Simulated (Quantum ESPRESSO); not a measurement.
# A hop: V_Na in Na₂WO₄

A Na vacancy in Na₂WO₄ (Fd3̄m), in a supercell of 56 atoms with charge −1. A path for a Na atom between two relaxed sites was found by the nudged elastic band method with five images, the highest of which climbs to the saddle (PBEsol, Quantum ESPRESSO). Points are images; the line only guides the eye.

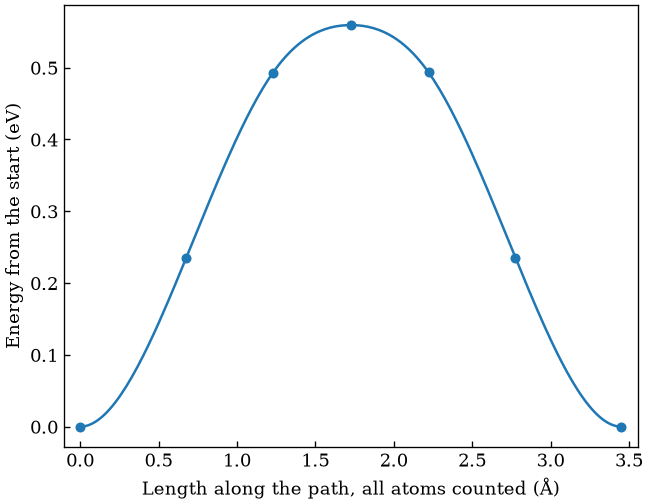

The barrier is 0.56 eV, the same both ways to within 0.01 eV. With an assumed attempt frequency of 10¹³ per second, that means about 2.0 × 10⁸ hops per second at 600 K. No image-charge correction is applied; it largely cancels along a path at fixed charge.

Values given without a source come from calculations.

Cost of the run (Quantum ESPRESSO's neb.x, nudged elastic band, PBEsol, Na15W8O32, 55 atoms, charge -1, cutoff 544.2 eV): 50 min of wall time on 16 MPI ranks of Arm Neoverse N1, shared host.

[This study's Quantum ESPRESSO runs used version 7.5.]
